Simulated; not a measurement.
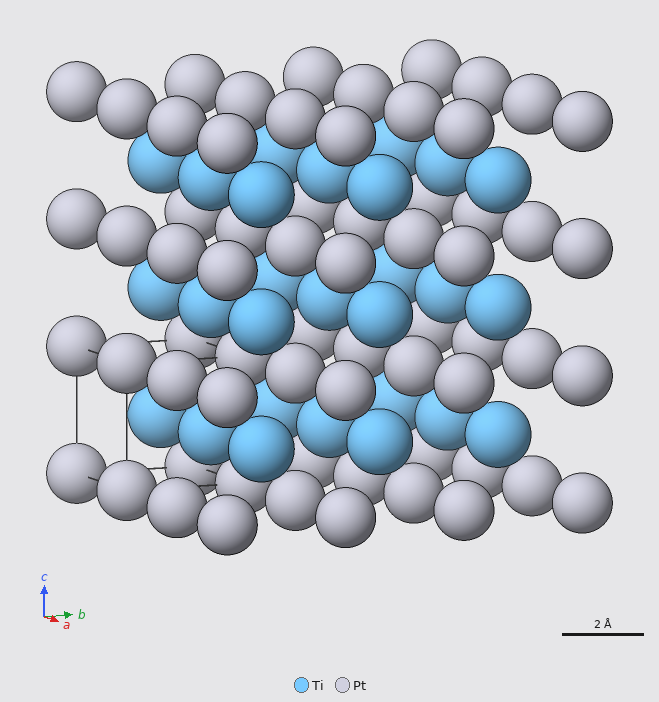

The structure as given in the input (spheres-only view of the cell of the calculation, repeated 3 × 3 × 3, seen slightly off an axis). An atom can appear more than once, as a periodic image.

TiPt: single-point calculation

System: TiPt (Pm-3m, 2 atoms in the cell).
Method: DFT PBEsol, scalar-relativistic, plane waves, PAW, no spin polarisation.

The structure derives from an entry of the Crystallography Open Database. It belongs to a series of runs on one base structure; here: states of the whole zone by energy, transport at constant relaxation time.

**Input**
```yaml
crystal:
  lattice:
    - [3.1920015086, 0.0, 0.0]
    - [0.0, 3.1920015086, 0.0]
    - [0.0, 0.0, 3.1920015086]
  atoms:
    - { symbol: Ti, position: [0.5, 0.5, 0.5] }
    - { symbol: Pt, position: [0.0, 0.0, 0.0] }
basis:
  ecutwfc: 420
  ecutrho_ratio: 4
kpoints:
  mp_grid: { grid: [10, 10, 10] }
hamiltonian:
  xc: pbesol
scf:
  occupations: { method: gaussian, width: 0.05 }
output:
  forces: true
  stress: true
  eigenvalues: true
  states_by_energy: { minimum_broadening: 0.025 }
```

Hardware: 4 threads of Arm Neoverse V1, 24 GiB of memory available, shared host.

Command:
```bash
dft run input.yaml --threads 4 --pin off --max-ram 9216MiB --backend cpu --events-out ev --progress --plain --runs-dir out
```

**Output**
```
Engine: dft, aarch64-unknown-linux-gnu
Pseudopotentials: kind: paw
Pseudopotential: Ti, paw, valence charge 12, recommended cutoff 420 eV (normal), Ti.paw
Pseudopotential: Pt, paw, valence charge 18, recommended cutoff 420 eV (normal), Pt.paw
Functional definition: PBEsol
  exchange = pbesol_x
  correlation = pbesol_c
Crystal: 2 atoms, lattice volume = 32.523 Å³
Basis set: ecut = 420 eV, 619 PW (Γ), exchange–correlation on 48×48×48 points (8 copies of the dense FFT grid, shifted against one another)
Bands: 19, of which v1, the nominal top of the filled ones, is band 15 counted from 1 (14 counted from 0)
Symmetry: 48 space group operations
Space group: Pm-3m (ITA 221), of the structure as read, at distance tolerance 3.2e-5 Å
k-points: 56 of 1000
Non-local potential: Ti, projectors of the file, l = 0: 3, l = 1: 2, l = 2: 3, l = 3: 1
Non-local potential: Pt, projectors of the file, l = 0: 3, l = 1: 2, l = 2: 2, l = 3: 1
PAW form: soft (Blöchl's): semilocal exchange-correlation on the pseudo side does not see the compensation charge
PAW frozen core: Ti, regenerated for the run's functional, and the local potential with it (the file was generated under x = pbe(κ = 0.804, μ = 0.2195149727645171), c = pbe(β = 0.06672455060314922))
PAW frozen core: Pt, regenerated for the run's functional, and the local potential with it (the file was generated under x = pbe(κ = 0.804, μ = 0.2195149727645171), c = pbe(β = 0.06672455060314922))
PAW one-centre angular grid: Ti, 590 points (default); XC on 64 Gauss nodes
PAW one-centre angular grid: Pt, 590 points (default); XC on 64 Gauss nodes
Initial density: superposition of atomic densities (neutral atoms: chi_scale 0, normalization atom), corrected by the library's trained network
Initial wavefunctions: pseudopotential atomic-orbital guess
Functional: x = pbesol(κ = 0.804, μ = 0.12345679012345678), c = pbesol(β = 0.046)
SCF iter   1: F=—  HF=-14859.255262 eV  |F-HF|=—  |Δ(HF+E_count)|=         —  Δρ=1.09e-2  dr2=3.84e-2  ethr=1.77e-3  ⟨swp⟩=4.3  Hψ=4169  notcnv=0
preconditioner: auto → none  [metal: Δε(μ)=0.061 eV  Ē_g=4.894 eV  σ=0.050 eV  W_gap=0.50  n_scr=6 (ndim 8)  ℏωp=24.4 eV  f_vac=0.000  D(μ)=1.87/eV (n_scr^D=18)  sad-step TF]
SCF iter   2: F=—  HF=-14859.248550 eV  |F-HF|=—  |Δ(HF+E_count)|=   6.71e-3  Δρ=5.76e-3  dr2=1.25e-2  ethr=1.28e-4  ⟨swp⟩=2.0  Hψ=1717  notcnv=0  defer=11
SCF iter   3: F=—  HF=-14859.246063 eV  |F-HF|=—  |Δ(HF+E_count)|=   2.49e-3  Δρ=5.37e-4  dr2=9.82e-5  ethr=4.15e-5  ⟨swp⟩=2.3  Hψ=1628  notcnv=0  defer=11
SCF iter   4: F=—  HF=-14859.246043 eV  |F-HF|=—  |Δ(HF+E_count)|=   2.02e-5  Δρ=1.57e-4  dr2=6.09e-6  ethr=3.27e-7  ⟨swp⟩=2.5  Hψ=1721  notcnv=0  defer=11
SCF iter   5: F=—  HF=-14859.246044 eV  |F-HF|=—  |Δ(HF+E_count)|=   5.08e-7  Δρ=3.32e-5  dr2=2.42e-7  ethr=2.03e-8  ⟨swp⟩=2.1  Hψ=1623  notcnv=0  defer=11
SCF iter   6: F=-14859.246044 eV  HF=-14859.246044 eV  |F-HF|=2.22e-9  |Δ(HF+E_count)|=   4.89e-8  Δρ=4.27e-6  dr2=5.17e-9  ethr=3.33e-10  ⟨swp⟩=5.4  Hψ=4193  notcnv=0
SCF 1 converged in 6 iterations: F = -14859.246044 eV  dr2 = 5.17e-9
  greatest PAW one-centre occupation: 1.000 electrons in one spin orbital (limit 2), on the Pt atom at site 1 (counted from 0), in its partial waves of l = 0
```

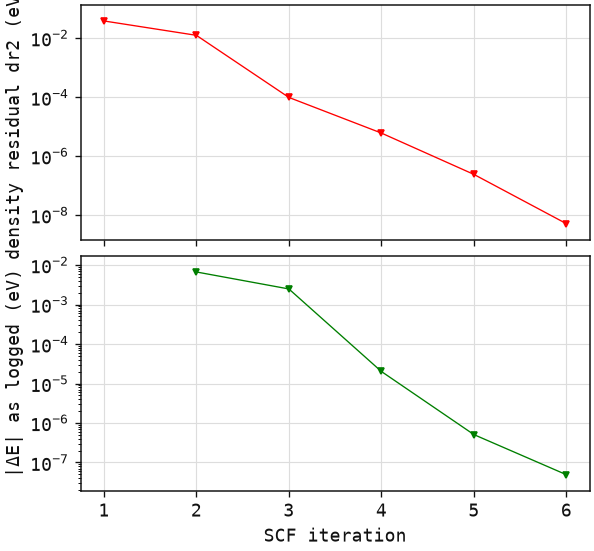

Convergence of the self-consistent field: density residual dr2 and size of the energy change against the SCF iteration. The residual falls at every step.

```
NSCF: frozen V_eff on 8 k-points
SCF converged after 6 iterations
Free energy (F): -14859.246044 eV
Harris-Foulkes:  -14859.246044 eV  (|F-HF|=2.22e-9)
Internal energy: -14859.243599 eV  (E = F + TS)
E sigma→0 (E₀):  -14859.244821 eV
Entropy (-TS):   -0.002445 eV (-1.222 meV/atom)
Fermi energy:    18.170707 eV
--- Per-component energies (eV) ---
  E_band       = -336.546712
  E_kinetic    = 908.635941
  E_local      = -2442.976698  (includes V_loc(G=0)·N_el)
  E_nonlocal   = 210.223867
  E_hartree    = 936.601693
  E_xc         = -357.525324
  E_vxc        = -424.524621  (∫ρ·V_xc dr)
  E_paw        = -10338.127009  (= ΣΔE_a)
  E_vpaw       = -461.104641  (= ΣTr[D̂ρ^β])
  E_aug_tail   = 0.000305  (compensation charges beyond the density's cutoff)
  E_ewald      = -3776.502740
  E_core_change = 0.426365  (= ΣΔE_core)
  E_smearing   = -0.002445  (= −TS)
  E_closure    = 0.000000  (closes the sum)
  Σ components = -14859.246044   (vs F -14859.246044, Δ=0.00e0)
--- Forces (eV/Å), atoms counted from 1 ---
  atom   1  Ti     0.00000000    -0.00000000     0.00000000
  atom   2  Pt    -0.00000000     0.00000000    -0.00000000
  max |Σ_I F_I| component: 2.01e-29 eV/Å
--- Stress (GPa, compression-positive) ---
       -8.790693       0.000000       0.000000
       -0.000000      -8.790693       0.000000
        0.000000       0.000000      -8.790693
  P = ⅓ Tr σ = -8.7907 GPa (-87.907 kbar)
--- Band table (eV; the first three rows and the last of 56) ---
  k-point 0: bands = ["-80.5986", "-39.2245", "-34.7504", "-34.7504", "-34.7504", "-15.4830", "-15.4830", "-15.4830", "9.5607", "12.6460", "12.6460", "15.2502", "15.2502", "15.2502", "18.8107", "18.8107", "20.3833", "20.3833", "20.3833"]
  k-point 1: bands = ["-80.5985", "-39.2236", "-34.7545", "-34.7500", "-34.7500", "-15.4987", "-15.4824", "-15.4824", "9.7488", "12.7200", "12.7662", "15.2097", "15.2097", "15.2954", "18.6736", "18.8552", "20.0870", "20.0870", "20.3077"]
  k-point 2: bands = ["-80.5982", "-39.2214", "-34.7653", "-34.7489", "-34.7489", "-15.5396", "-15.4808", "-15.4808", "10.2845", "12.9292", "13.0996", "15.1063", "15.1063", "15.4200", "18.3012", "18.9270", "19.4697", "19.4697", "20.1044"]
  k-point 55: bands = ["-80.5949", "-39.1847", "-34.7909", "-34.7909", "-34.7909", "-15.6098", "-15.6098", "-15.6098", "13.5166", "13.5166", "13.5166", "16.2428", "16.2428", "16.2428", "16.8041", "16.8041", "20.3600", "20.3600", "22.0252"]
```

**Results in brief**

- outcome: converged
- space group (tolerance 0.01 Å): Pm-3m (221)
- electrons treated: 30
- free energy: −14859.2460 eV
- Fermi energy: 18.171 eV
- gap on the k-point mesh: none (metallic)
- pressure: −8.79 GPa
- largest force (length of the vector): under 0.001 eV/Å
- wall time: 30 s (CPU time 2 min)
- peak memory: 0.86 GiB

**Notes**

Spin–orbit coupling is left out, which matters for Pt. The cell is under a tension of 8.8 GPa at this level, so it is not at its equilibrium volume.
